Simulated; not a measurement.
# Bands by layer and vacuum level of bilayer VClO, part 3 of 4

Aim: the bands that angle-resolved photoemission would see on bilayer VClO, and the vacuum level.

DFT, PBEsol+U, plane-wave PAW, default files, scalar-relativistic.

So far, gap on the k-mesh (eV): step 3 (relaxing the atoms) 1.42.

### 4. Layer-resolved bands, DOS and potential

This is the main run. States are solved along the surface zone's path and weighed by where they lie along the normal, since photoemission sees the top layers.

Contents of input.yaml:

```yaml
crystal:
  lattice:
    - [3.2976042475, 0.0, 0.0]
    - [0.0, 3.7479997306, 0.0]
    - [0.0, 0.0, 28.097378]
  atoms:
    - { symbol: Cl, position: [0.5, 0.5, 0.7303349452] }
    - { symbol: V, position: [0.0, 0.5, 0.6698473925], spin: 2.0 }
    - { symbol: O, position: [0.0, 0.0, 0.6491867758] }
    - { symbol: O, position: [0.5, 0.5, 0.6246444612] }
    - { symbol: V, position: [0.5, 0.0, 0.6039957675], spin: 2.0 }
    - { symbol: Cl, position: [0.0, 0.0, 0.543820445] }
    - { symbol: Cl, position: [0.5, 0.5, 0.456179555] }
    - { symbol: V, position: [0.0, 0.5, 0.3960042325], spin: 2.0 }
    - { symbol: O, position: [0.0, 0.0, 0.3753555388] }
    - { symbol: O, position: [0.5, 0.5, 0.3508132242] }
    - { symbol: V, position: [0.5, 0.0, 0.3301526075], spin: 2.0 }
    - { symbol: Cl, position: [0.0, 0.0, 0.2696650548] }
magnetization:
  spin_polarized: true
kpoints:
  mp_grid: { grid: [8, 8, 1] }
scf:
  occupations: { method: fermi_dirac, width: 0.02 }
  n_extra_bands: 12
hamiltonian:
  xc: pbesol
  pseudopotentials: { kind: paw }
  hubbard:
    projectors: ortho-atomic
    sites: [{ species: V, l: d, u_eff: 3.25 }]
output:
  forces: true
  write_potential: true
  volumetric_format: []
  dos:
    projected: true
    de: 0.05
    e_range: [-30, 12]
    method: { smearing: { sigma: 0.12, scheme: gaussian } }
  eigenstates:
    kpoints:
      - [0.5, 0.0, 0.0]
      - [0.45, 0.0, 0.0]
      - [0.4, 0.0, 0.0]
      - [0.35, 0.0, 0.0]
      - [0.3, 0.0, 0.0]
      - [0.25, 0.0, 0.0]
      # [... 28 more points ...]
      - [0.5, 0.125, 0.0]
      - [0.5, 0.0625, 0.0]
    e_range: [-8.0, 6.0]
    unfold:
      supercell_matrix: [[1, 0, 0], [0, 1, 0], [0, 0, 1]]
      layers:
        axis: 3
        edges: [0.127303, 0.363085, 0.406579, 0.593421, 0.636914, 0.872696]
```

The run is started by

```sh
$ dft run input.yaml --threads 4 --pin off --max-ram 14336MiB --backend cpu --events-out ev --progress --plain --runs-dir out
```

Numbers of over 12 decimals in the logs are rounded to 6 here.

The log of the run:

```text
[...]
Crystal: 12 atoms, lattice volume = 347.267 Å³
Basis set: ecut = 420 eV, 6863 PW (Γ), exchange–correlation on 48×54×384 points (8 copies of the dense FFT grid, shifted against one another)
Bands: 64, of which v1, the nominal top of the filled ones, is band 52 counted from 1 (51 counted from 0)
Symmetry: 8 space group operations
[...]
k-points: 25 of 64
[...]
Starting moments: Σ|m| = 8 μB on 4 of 12 sites
[...]
SCF iter   1: F=—  HF=-18033.242191 eV  |F-HF|=—  |Δ(HF+E_count)|=         —  Δρ=4.70e-2 (↑4.70e-2 ↓4.46e-2)  dr2=2.95e1  dr2_m=6.33e-1  M=8.000 μB ∫|m|=8.751 μB  β_m=0.30  ethr=3.10e-3  ⟨swp⟩=7.3  Hψ=13192  notcnv=0
[...]
SCF iter  22: F=-18031.063025 eV  HF=-18031.063025 eV  |F-HF|=9.39e-9  |Δ(HF+E_count)|=   1.40e-7  Δρ=7.77e-7 (↑7.77e-7 ↓4.63e-7)  dr2=1.06e-8  dr2_m=4.64e-10  M=8.000 μB ∫|m|=8.398 μB  ethr=4.87e-11  ⟨swp⟩=7.0  Hψ=21277  notcnv=0
SCF 1 converged in 22 iterations: F = -18031.063025 eV  dr2 = 1.06e-8
[...]
Symmetry: 4 space group operations
k-points: 25 of 64 (time reversal used)
[...]
SCF iter   4: F=-18031.063025 eV  HF=-18031.063025 eV  |F-HF|=5.10e-9  |Δ(HF+E_count)|=   1.32e-7  Δρ=6.26e-7 (↑6.26e-7 ↓4.80e-7)  dr2=6.01e-9  dr2_m=9.07e-11  M=8.000 μB ∫|m|=8.398 μB  ethr=9.62e-11  ⟨swp⟩=1.0  Hψ=6600  notcnv=0
[...]
NSCF: frozen V_eff on 36 k-points
SCF converged after 22 iterations
an eigenvalue changed by more than its tolerance at an iteration that met the thresholds in force, so the SCF went on 2 times, its first undamped step at iteration 20: the last check found none over its tolerance
Magnetization: 8.0000 μB (56.0000 up, 48.0000 down)
Absolute magnetization: 8.3978 μB (∫|ρ↑−ρ↓|, with the PAW one-centre terms)
[...]
Per-site moments (μB) at R_I (Å): [(-0.011866, 0.976762), (1.529514, 0.809264), (-0.018214, 0.809264), (-0.018538, 0.809223), (1.528825, 0.809223), (-0.012052, 0.974168), (-0.012052, 0.974168), (1.528825, 0.809223), (-0.018538, 0.809223), (-0.018214, 0.809264), (1.529514, 0.809264), (-0.011866, 0.976762)]
Free energy (F): -18031.063025 eV
[...]
Internal energy: -18031.063025 eV  (E = F + TS)
E sigma→0 (E₀):  -18031.063025 eV
Fermi energy:    1.509596 eV
[...]
--- Forces (eV/Å), atoms counted from 1 ---
  atom   1  Cl     0.00000000     0.00000000     0.06114696
  atom   2  V      0.00000000     0.00000000     0.05265584
  atom   3  O      0.00000000     0.00000000     0.01099590
  atom   4  O      0.00000000     0.00000000     0.00158441
  atom   5  V      0.00000000     0.00000000     0.02720632
  atom   6  Cl     0.00000000     0.00000000    -0.00213345
  atom   7  Cl     0.00000000     0.00000000     0.00213345
  atom   8  V      0.00000000     0.00000000    -0.02720632
  atom   9  O      0.00000000     0.00000000    -0.00158441
  atom  10  O      0.00000000     0.00000000    -0.01099590
  atom  11  V      0.00000000     0.00000000    -0.05265584
  atom  12  Cl     0.00000000     0.00000000    -0.06114696
  max |Σ_I F_I| component: 2.08e-17 eV/Å
--- Band table (eV; the first three rows and the last of 50) ---
  k-point 0 ↑: bands = [... 48 lower, -0.8641, -0.8311, -0.8288, -0.7502, -0.4064, -0.4063, 0.1821, 0.1830, ... 8 higher]
  k-point 1 ↑: bands = [... 48 lower, -0.8668, -0.8278, -0.3846, -0.3484, -0.2778, -0.2752, 0.2187, 0.2273, ... 8 higher]
  k-point 2 ↑: bands = [... 48 lower, -0.8502, -0.8410, 0.0212, 0.0264, 0.1632, 0.1716, 0.1829, 0.1997, ... 8 higher]
  k-point 24 ↓: bands = [... 48 lower, 3.4352, 3.4352, 3.4458, 3.4458, 4.9560, 4.9560, 4.9693, 4.9693, ... 8 higher]
Occupation matrices written to <dir>
```

Wall time 4.4 min (4 threads of Arm Neoverse V1, shared host); peak memory 3.4 GiB; 17 min of CPU time.

This step gave:

```yaml
free_energy: -18031.0630 eV
fermi_energy: 1.510 eV
magnetization: 8 μB
zero_of_energy: valence-band maximum
share_of_occupied_states_in_no_projected_shell: 0.0059 of the occupied states in the window
```

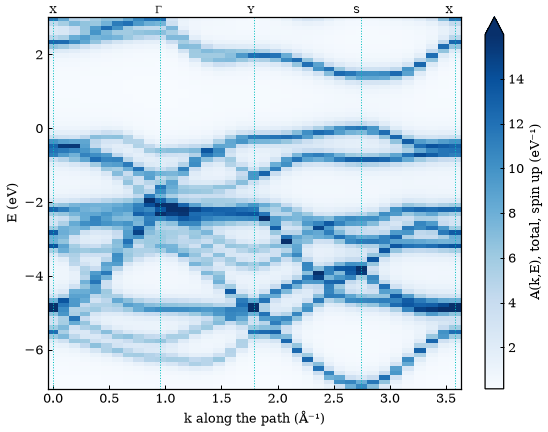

A(k,E), total, spin up over k along the path and E. Zero: valence-band maximum.

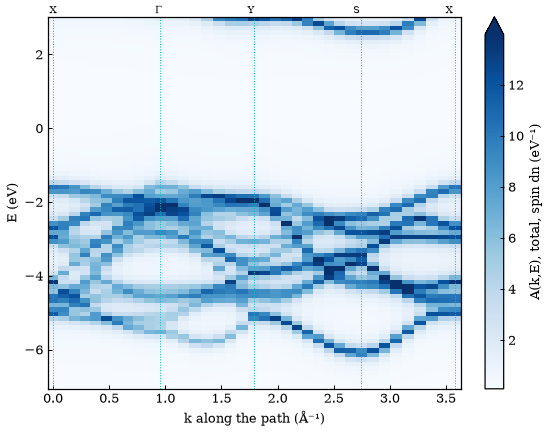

A(k,E), total, spin dn over k along the path and E. Zero: valence-band maximum.

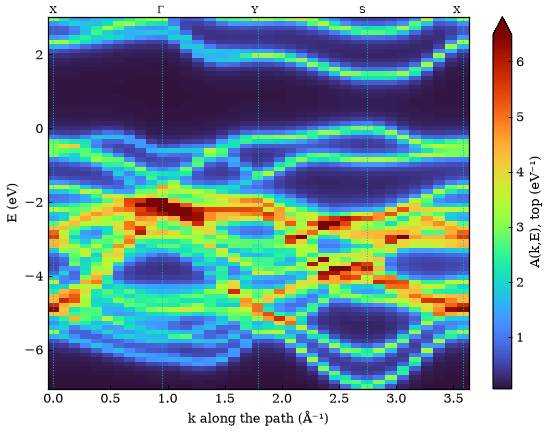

A(k,E), top over k along the path and E. Zero: valence-band maximum.

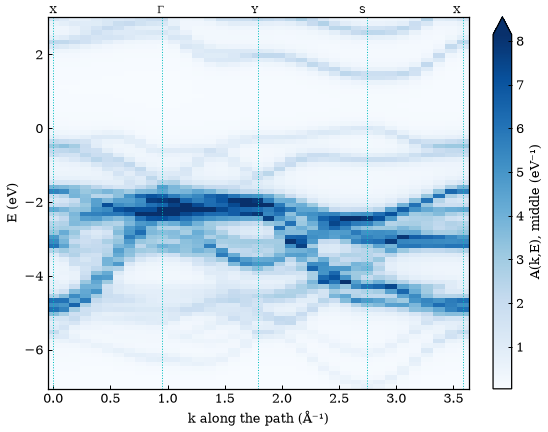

A(k,E), middle over k along the path and E. Zero: valence-band maximum.

Peaks of A(k,E) at the labelled points: for each region the eleven nearest the zero at most, each over 6 % of that point's highest, and the highest may be left out; weight and spread sum the levels within three half widths or 0.3 eV, so near peaks share levels. Peaks of the spectral function, the first 40 of 103 rows:

| point | weight on | E (eV) | A (1/eV) | weight near the peak | rms spread of levels (eV) |
| --- | --- | --- | --- | --- | --- |
| X | total | -3.16 | 17.49 | 8 | 0.098 |
| X | total | -2.98 | 20.66 | 14 | 0.173 |
| X | total | -2.84 | 20.77 | 12 | 0.137 |
| X | total | -2.2 | 13.9 | 4 | 0.024 |
| X | total | -1.64 | 12.1 | 4 | 0.039 |
| X | total | -0.66 | 14.79 | 8 | 0.123 |
| X | total | -0.44 | 14.7 | 8 | 0.123 |
| X | total | 2.32 | 13.28 | 4 | 0.004 |
| X | top | -3.16 | 4.616 | 2.16 | 0.099 |
| X | top | -2.96 | 5.554 | 3.588 | 0.168 |
| X | top | -2.86 | 5.21 | 2.957 | 0.133 |
| X | top | -2.18 | 3.512 | 0.999 | 0.019 |
| X | top | -1.6 | 3.419 | 1.001 | 0.01 |
| X | top | -0.68 | 3.675 | 2.004 | 0.129 |
| X | top | -0.42 | 3.679 | 2.004 | 0.129 |
| X | top | 2.32 | 3.312 | 1 | 0.001 |
| X | middle | -3.18 | 6.055 | 2.896 | 0.096 |
| X | middle | -3 | 5.973 | 3.288 | 0.129 |
| X | middle | -2.64 | 2.94 | 0.983 | 0.091 |
| X | middle | -2.22 | 4.331 | 1.208 | 0.006 |
| X | middle | -1.68 | 6.381 | 1.929 | 0.002 |
| X | middle | -0.66 | 2.409 | 1.543 | 0.112 |
| X | middle | -0.44 | 3.475 | 1.543 | 0.112 |
| X | middle | 2.32 | 2.364 | 0.717 | 0.001 |
| Γ | total | -3.18 | 12.3 | 6 | 0.153 |
| Γ | total | -2.84 | 15.33 | 6 | 0.12 |
| Γ | total | -2.26 | 29.23 | 19 | 0.161 |
| Γ | total | -2.04 | 31.1 | 16 | 0.132 |
| Γ | total | -1.62 | 19.47 | 7 | 0.097 |
| Γ | total | -1.22 | 8.726 | 2 | 0 |
| Γ | total | -0.62 | 7.111 | 2 | 0 |
| Γ | total | 2.56 | 7.514 | 2 | 0.022 |
| Γ | total | 2.94 | 13.62 | 4 | 0.032 |
| Γ | top | -3.16 | 2.821 | 1.383 | 0.149 |
| Γ | top | -2.82 | 4.361 | 1.502 | 0.062 |
| Γ | top | -2.24 | 7.278 | 5.164 | 0.154 |
| Γ | top | -2.06 | 9.6 | 4.482 | 0.115 |
| Γ | top | -1.62 | 4.842 | 1.518 | 0.051 |
| Γ | top | -1.22 | 2.176 | 0.5 | 0 |
| Γ | top | -0.62 | 1.788 | 0.503 | 0 |

The DOS has structure finer than the step of the table below, so its rows give means over 1 eV, whole bins alone (the curve runs from -20.7 to 2.68 eV). Peaks (eV: height): total -17.7: 11.2, -14.5: 15.3, -4.4: 13.9, -2.3: 19.6; Cl 3p -2.9: 9.57, -2.3: 12.1; O 2p -5.6: 5.61, -4.4: 6.30, -2.5: 6.27, -0.3: 1.65; V 3d -4.4: 2.67, -2.9: 2.19, -0.8: 6.39, 2.0: 4.08; V 4s -18.5: 0.642, -14.6: 0.742, -5.6: 0.290, -4.5: 0.260.

* holds the states left over by the projection beside any projected weight of its own. Table of DOS by E, zero at the valence-band maximum; means over each step; 7 of 8 lines; values in states/eV/cell:

| E (eV) | total | Cl 3p | O 2p | V 3d | V 4s | V 4p* | Cl 3s |
| --- | --- | --- | --- | --- | --- | --- | --- |
| -20 | 0 | 0 | 0 | 0 | 0 | 0 | 0 |
| -19 | 1.05 | 0.00148 | 0.00431 | 0.0200 | 0.237 | 0.0108 | 0.00124 |
| -18 | 6.41 | 0.00604 | 0.0271 | 0.378 | 0.355 | 0.0751 | 0.00428 |
| -17 | 0.539 | 2.1e-4 | 0.00113 | 0.0509 | 0.00181 | 0.00316 | 1.3e-4 |
| -16 | 0 | 0 | 0 | 0 | 0 | 0 | 0 |
| -15 | 4.43 | 0.0220 | 0.00732 | 0.0802 | 0.244 | 0.0114 | 4.02 |
| -14 | 3.57 | 0.0196 | 0.00488 | 0.104 | 0.0695 | 0.00894 | 3.35 |
| -13 | 0 | 0 | 0 | 0 | 0 | 0 | 0 |
| -12 | 0 | 0 | 0 | 0 | 0 | 0 | 0 |
| -11 | 0 | 0 | 0 | 0 | 0 | 0 | 0 |
| -10 | 0 | 0 | 0 | 0 | 0 | 0 | 0 |
| -9 | 0 | 0 | 0 | 0 | 0 | 0 | 0 |
| -8 | 0 | 0 | 0 | 0 | 0 | 0 | 0 |
| -7 | 0.518 | 0.0200 | 0.320 | 0.141 | 0.0304 | 0.00501 | 8.1e-4 |
| -6 | 4.64 | 0.245 | 3.11 | 0.995 | 0.192 | 0.0651 | 0.0217 |
| -5 | 8.56 | 1.78 | 4.71 | 1.69 | 0.183 | 0.123 | 0.0363 |
| -4 | 10.3 | 3.85 | 4.21 | 1.85 | 0.169 | 0.118 | 0.0473 |
| -3 | 13.0 | 7.39 | 3.63 | 1.61 | 0.130 | 0.143 | 0.0747 |
| -2 | 11.2 | 7.16 | 2.68 | 1.23 | 0.0296 | 0.106 | 0.0250 |
| -1 | 4.84 | 0.786 | 0.653 | 3.33 | 0.0251 | 0.0337 | 0.00567 |
| 0 | 2.91 | 0.450 | 0.609 | 1.79 | 0.0266 | 0.0268 | 0.00263 |
| 1 | 0.370 | 0.00591 | 0.0105 | 0.344 | 6.6e-4 | 0.00588 | 2.7e-4 |
| 2 | 3.34 | 0.149 | 0.159 | 2.91 | 0.0200 | 0.0533 | 0.00116 |

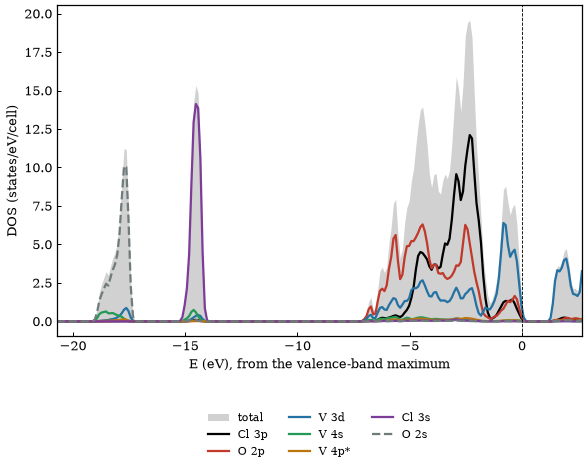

DOS, plotted against E.

Sums over each group's atoms; a table of it gives point samples, which can step over narrow peaks. DOS of the group against E, zero at the valence-band maximum; 7 of 14 lines; values in states/eV:

| E (eV) | other layers: O 2p | middle: Cl 3p | other layers: V 3d | layer 1: Cl 3p | other layers: Cl 3p | layer 3: O 2p | layer 2: V 3d |
| --- | --- | --- | --- | --- | --- | --- | --- |
| -20.0 | 0 | 0 | 0 | 0 | 0 | 0 | 0 |
| -17.5 | 0.0104 | 0.00149 | 0.378 | 7.1e-4 | 7.1e-4 | 0.00344 | 0.126 |
| -15.0 | 0.00287 | 0.00506 | 0.0225 | 6.8e-4 | 6.8e-4 | 9.6e-4 | 0.00253 |
| -12.5 | 0 | 0 | 0 | 0 | 0 | 0 | 0 |
| -10.0 | 0 | 0 | 0 | 0 | 0 | 0 | 0 |
| -7.5 | 0 | 0 | 0 | 0 | 0 | 0 | 0 |
| -5.0 | 3.76 | 0.826 | 1.26 | 0.213 | 0.213 | 1.25 | 0.405 |
| -2.5 | 4.54 | 4.37 | 1.36 | 2.98 | 2.98 | 1.38 | 0.432 |
| 0.0 | 0.301 | 0.121 | 0.876 | 0.0558 | 0.0558 | 0.0998 | 0.282 |
| 2.5 | 0.125 | 0.0399 | 1.34 | 0.0196 | 0.0196 | 0.0417 | 0.436 |

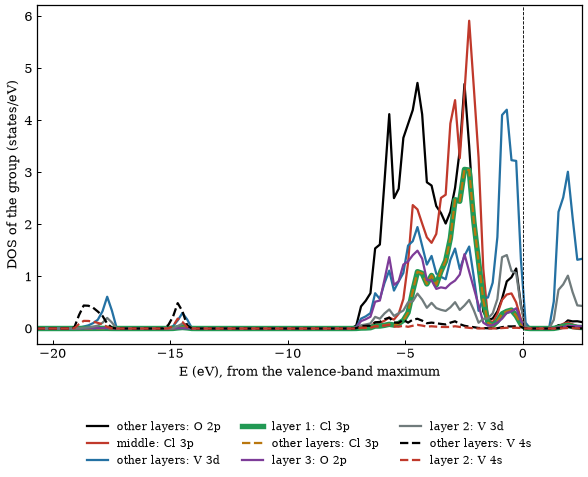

DOS of the group, plotted against E.

Simulated valence spectra by photon energy, shown to 13 eV, since a deeper line would dwarf them at some energies; the 100 % can be that line's tail at the edge; this run's widths, added to any smearing of the DOS itself: Gaussian 0.3 eV, Lorentzian 0.2 eV plus 0.03 an eV of depth. The intensity by binding energy, zero at the valence-band maximum; values in % of the maximum within 13 eV:

| binding energy (eV) | 21.2 eV | 150 eV | 900 eV | 1486.7 eV | 8047.8 eV |
| --- | --- | --- | --- | --- | --- |
| -1 | 1.43 | 2.07 | 1.43 | 1.36 | 1.63 |
| 0 | 14.2 | 25.4 | 12.7 | 10.7 | 8.09 |
| 1 | 27.9 | 51.5 | 26.8 | 22.7 | 16.3 |
| 2 | 69.0 | 68.6 | 72.4 | 72.8 | 72.4 |
| 3 | 79.0 | 82.0 | 80.6 | 80.9 | 87.8 |
| 4 | 59.1 | 66.0 | 50.6 | 48.9 | 52.2 |
| 5 | 48.2 | 55.8 | 33.2 | 30.7 | 34.1 |
| 6 | 25.3 | 30.3 | 14.9 | 13.3 | 17.7 |
| 7 | 5.27 | 6.61 | 3.68 | 3.49 | 5.73 |
| 8 | 1.30 | 1.69 | 1.44 | 1.60 | 3.83 |
| 9 | 0.707 | 1.05 | 1.21 | 1.49 | 4.48 |
| 10 | 0.462 | 0.855 | 1.33 | 1.76 | 6.11 |
| 11 | 0.329 | 0.869 | 1.77 | 2.49 | 9.50 |
| 12 | - | 1.15 | 2.96 | 4.34 | 17.7 |

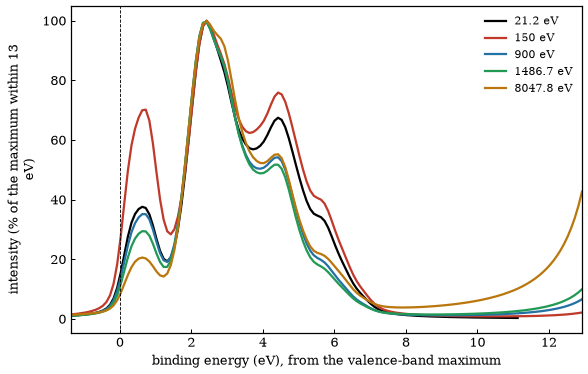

Intensity against binding energy.

Maxima picked by a test of local sharpness, so broad peaks and shoulders can be missing; peaks within 0.45 eV of a curve's cut are left out. Valence peaks, by row:

| photon energy (eV) | binding energy (eV) | height (% of the maximum within 13 eV) | main shell | its share (%) |
| --- | --- | --- | --- | --- |
| 21.2 | 4.45 | 67.5 | O 2p | 49.19 |
| 21.2 | 2.4 | 100 | Cl 3p | 62.8 |
| 21.2 | 0.6497 | 37.67 | V 3d | 56.79 |
| 150 | 17.8 | 37.95 | O 2s | 88.6 |
| 150 | 14.5 | 31.18 | Cl 3s | 89.25 |
| 150 | 4.45 | 76 | O 2p | 38.23 |
| 150 | 2.4 | 100 | Cl 3p | 52.21 |
| 150 | 0.6997 | 70.54 | V 3d | 80.59 |
| 900 | 17.8 | 74.99 | O 2s | 95.08 |
| 900 | 14.5 | 111.4 | Cl 3s | 96.52 |
| 900 | 4.4 | 54.31 | Cl 3p | 59.2 |
| 900 | 2.4 | 100 | Cl 3p | 81.28 |
| 900 | 0.6997 | 35.31 | V 3d | 59.51 |
| 1487 | 17.8 | 92 | O 2s | 94.98 |
| 1487 | 14.5 | 173 | Cl 3s | 97.3 |
| 1487 | 4.4 | 51.87 | Cl 3p | 64.84 |
| 1487 | 2.4 | 100 | Cl 3p | 84.88 |
| 1487 | 0.6497 | 29.53 | V 3d | 50.03 |
| 8048 | 17.8 | 210.4 | O 2s | 91.35 |
| 8048 | 14.5 | 775.6 | Cl 3s | 98.17 |
| 8048 | 4.4 | 55.33 | Cl 3p | 60.73 |
| 8048 | 2.4 | 100 | Cl 3p | 84.62 |
| 8048 | 0.6497 | 20.59 | Cl 3p | 58.57 |

The planar mean, electrostatic potential oscillates, so the rows of the table below give means over windows of 1.9 Å about each position, cut where the curve ends. Its maxima inside the range that stand out by 2 % of the span (Å: eV): 8.3: 0.0576, 10.2: -7.59, 12.0: -0.130, 14.0: 5.45, 16.1: -0.130, 17.9: -7.59, 19.8: 0.0576. Its minima: 7.6: -3.76, 9.7: -8.77, 10.7: -8.82, 12.7: -3.81, 15.4: -3.81, 17.4: -8.82, 18.4: -8.77, 20.5: -3.76.

From the valence-band maximum. The planar mean, electrostatic potential by z; means over each step:

| z (Å) | planar mean, electrostatic potential (eV) |
| --- | --- |
| 0.95 | 6.52 |
| 2.85 | 6.52 |
| 4.75 | 6.52 |
| 6.65 | 3.08 |
| 8.55 | -3.17 |
| 10.45 | -7.69 |
| 12.35 | -2.26 |
| 14.25 | 2.50 |
| 16.15 | -3.04 |
| 18.05 | -7.82 |
| 19.95 | -2.41 |
| 21.85 | 5.04 |
| 23.75 | 6.52 |
| 25.65 | 6.52 |
| 27.55 | 6.52 |

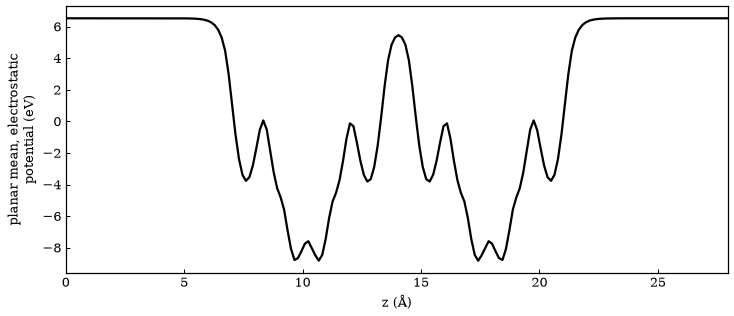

Planar mean, electrostatic potential, plotted against z.

The intensity has structure finer than the step of the table below, so its rows give means over 2 eV, whole bins alone (the curve runs from -20.7 to 1.38 eV). Peaks (eV: height): Cl K-beta -2.5: 99.9; Cl K-beta, E along x -4.0: 79.3; Cl K-beta, E along y -2.3: 138; Cl K-beta, E along z -2.8: 109; Cl L2,3 -14.5: 100.0.

Shapes are the site's partial DOS without matrix elements, which overweights lines from ligand s bands. Intensity against emission energy less the core level's binding energy, zero at the valence-band maximum; means over each step; 7 of 10 lines; values in % of the unpolarised maximum:

| emission energy less the core level's binding energy (eV) | Cl K-beta | Cl K-beta, E along x | Cl K-beta, E along y | Cl K-beta, E along z | Cl L2,3 | V L-alpha | O K |
| --- | --- | --- | --- | --- | --- | --- | --- |
| -18 | 0.204 | 0.180 | 0.178 | 0.254 | 1.05 | 4.15 | 0.337 |
| -16 | 0.288 | 0.292 | 0.229 | 0.345 | 11.5 | 1.18 | 0.182 |
| -14 | 0.484 | 0.486 | 0.327 | 0.641 | 48.1 | 1.87 | 0.284 |
| -12 | 0.485 | 0.516 | 0.424 | 0.516 | 2.10 | 0.375 | 0.326 |
| -10 | 0.812 | 0.889 | 0.694 | 0.853 | 0.567 | 0.498 | 0.649 |
| -8 | 1.87 | 2.11 | 1.47 | 2.02 | 0.277 | 1.83 | 2.96 |
| -6 | 10.2 | 12.7 | 5.67 | 12.3 | 0.477 | 21.8 | 51.6 |
| -4 | 54.0 | 69.7 | 34.2 | 58.1 | 0.993 | 42.5 | 80.4 |
| -2 | 68.9 | 46.9 | 95.5 | 64.4 | 0.653 | 39.8 | 48.6 |
| 0 | 11.1 | 10.7 | 16.3 | 6.40 | 0.114 | 47.3 | 11.5 |

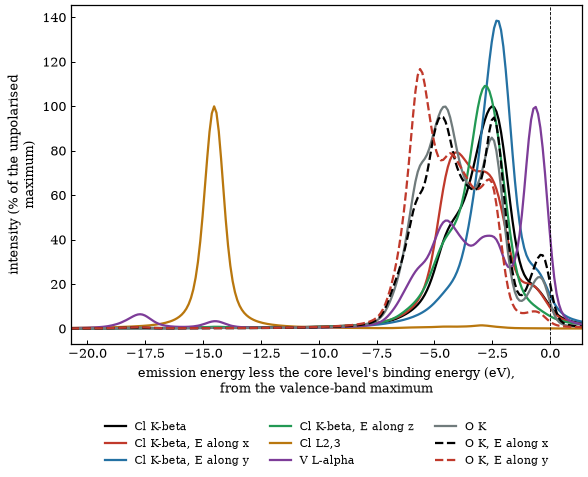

Intensity against emission energy less the core level's binding energy.

(Continued in part 4 of 4.)

[Logs are printed without paths, hosts, clocks, repeated set-up lines and the standing remarks that a program may print on its own settings, such as how far it seeks lower states.]

[Hosts, paths, dates, database ids (printed as entryN), source tags and the programs' standing remarks are cut or masked in the printed files.]

[Maps of the electrostatic potential energy from the program leave out the sawtooth potential of an applied field or a dipole correction, so their vacuum need not be flat; work functions include it.]
